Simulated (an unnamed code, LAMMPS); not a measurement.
**What do other settings change for liquid dimethyl carbonate at 300 K (108 atoms)?**

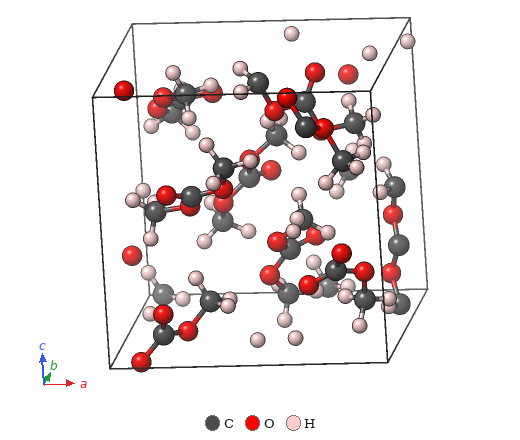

The cell (carbon dark grey, oxygen red, hydrogen pink). Bonds to atoms that aren't drawn are left out. Some periodic images of atoms are drawn too.

Density of this cell: 1.07 g/cm³. The cell holds 108 atoms: 27 C, 27 O and 54 H. Its edges and angles: a = 10.785 Å, b = 10.785 Å, c = 10.785 Å, α = 90.0°, β = 90.0°, γ = 90.0°. 9 dimethyl carbonate placed at random, at 1.07 g/cm³; overlaps pushed apart, then 10 ps at 400 K with MMFF94 bonds, angles, torsions, charges and radii (Halgren, J. Comput. Chem. 17, 490 (1996)) in harmonic and 12-6 forms. Snapshot after 20 ps at 300 K and fixed volume. The starting density is a measured one.

Geometry: as built.

Reference run: Kohn-Sham DFT, PBE+D4, PAW (set soft_2), plane waves (unnamed code), cutoff 420 eV, Γ point, gaussian smearing of 0.025 eV.

* r.m.s. force component: 0.9843 eV/Å
* pressure: 0.5802 GPa
* gap (highest filled to lowest empty level): 5.329 eV
* SCF cycles: 10
* time: 9 s on 4 threads of Intel Xeon Platinum 8488C (Sapphire Rapids), shared host

**Question.** The same geometry is run again with each of these changes. How far do the results move, and how long does each run take?
- functional RPBE+D4
- functional PBEsol+D4
- dispersion D3(BJ)
- support functions medium
- cutoff 250 eV
- basis.ecutwfc = "550 eV"

Differences are against the plane-wave reference (Kohn-Sham DFT, PBE+D4, PAW (set soft_2), plane waves), whose r.m.s. force component is 0.984 eV/Å. Energies are set beside the reference only for runs with its functional, potentials and electron count. The program adds a Pulay correction for the finite basis to its stress, so pressure follows the cutoff otherwise than in a code without one. Times are for 4 threads of Intel Xeon Platinum 8488C (Sapphire Rapids), shared host. The reference's time includes grids, which some other runs skip.

```tsv
run	Δ force, r.m.s. (meV/Å)	share of r.m.s. force (%)	Δ energy (meV/atom)	Δ pressure (GPa)	Δ gap (eV)	cycles	time	host memory (GiB)
reference	-	-	-	-	-	10	9 s	1.4
functional RPBE+D4	98.1	9.97	-	0.718	0.0299	10	8.8 s	1.4
functional PBEsol+D4	144	14.6	-	-0.689	0.0504	10	8.8 s	1.4
dispersion D3(BJ)	4.14	0.420	-	-0.024	0	10	7.5 s	1.4
support functions medium	6.12	0.621	-4.85	-0.0337	4.0e-4	14	78 s	2.4
cutoff 250 eV	378	38.4	697	2.10	-0.0776	11	5.2 s	0.84
basis.ecutwfc = "550 eV"	4.87	0.494	-3.66	-0.0253	7.0e-4	10	11 s	2.0
```

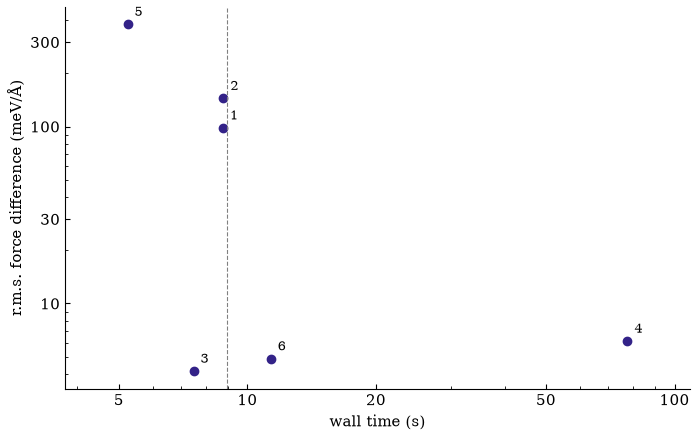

Force difference from the reference against wall time; the dashed line marks the reference's time. Points: 1 functional RPBE+D4; 2 functional PBEsol+D4; 3 dispersion D3(BJ); 4 support functions medium; 5 cutoff 250 eV; 6 basis.ecutwfc = "550 eV".

Among the changes of functional, dispersion, potentials or spin set against this reference, functional PBEsol+D4 moves the forces most, by 144 meV/Å r.m.s. (15 %). Among numerical settings the force difference runs from 4.9 meV/Å (basis.ecutwfc = "550 eV") to 378 meV/Å (cutoff 250 eV). At 108 atoms the run with support functions medium takes roughly 8.7 times the time of plane waves (whose run also made extra analyses, so the like-for-like ratio is larger), in 14 SCF cycles against 10. In energy the support functions at preset levels lie below plane waves at 420 eV. Their grid holds more waves than that cutoff, so part of the difference is likely the reference's own basis error. 

[Logs are printed without paths, hosts, clocks, repeated set-up lines and the standing remarks that a program may print on its own settings, such as how far it seeks lower states.]

[Hosts, paths, dates, database ids (printed as entryN), source tags and the programs' standing remarks are cut or masked in the printed files.]

[The MMFF94 radii named for the starting cell were scaled by 0.96; in molecules described by MMFF94, hydrogen bound to N, O or S took a small fixed 12-6 site in their place.]
